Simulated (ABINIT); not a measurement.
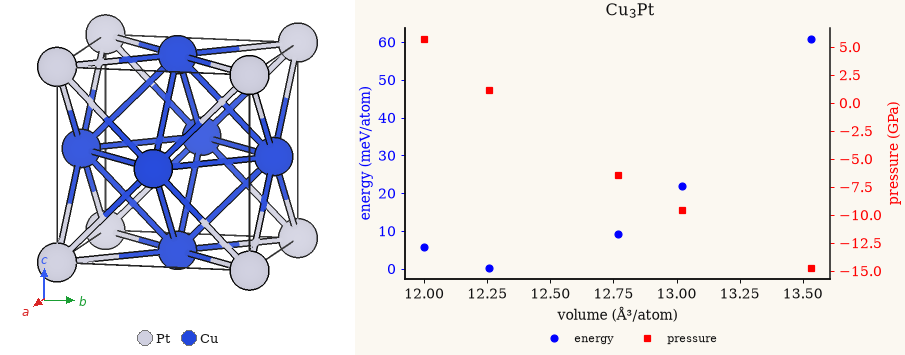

The figure shows the energy and pressure against volume for Cu₃Pt, space group Pm-3m (No. 221). The conventional cell is drawn beside the plot.

Cell as given: a = 3.710 Å, b = 3.710 Å, c = 3.710 Å, α = 90.00°, β = 90.00°, γ = 90.00°; 4 atoms.

How it was computed, with ABINIT 10.8.3: plane-wave DFT, no spin polarisation; energies at scaled volumes of the given cell, shape and fractions fixed, counted from the fit's minimum, third-order Birch-Murnaghan fit. Level: PBEsol.

- k mesh: 7×7×7
- occupations: Fermi–Dirac
- smearing width: 0.05 eV
- potentials: PseudoDojo NC SR PBEsol v0.4.1 standard
- wave cutoff: 1252 eV

The points at volume 12.51 Å³/atom and 13.28 Å³/atom are left out of the plot. What values does the calculation give there?

| volume (Å³/atom) | energy (meV/atom) | pressure (GPa) |
| --- | --- | --- |
| 12.51 | 1.67 | −2.90 |
| 13.28 | 39.30 | −12.31 |

Caveats: pressures at fixed basis lie under the slope of the energies; spin-orbit coupling left out, heavy elements.

Timing: the PBEsol equation of state behind this (4 atoms in its input) needed 17 min of wall time on one thread of Intel Xeon 6975P-C (Granite Rapids). Command: `abinit run.abi > log 2>&1`. The host was shared with other jobs, which can slow a run.
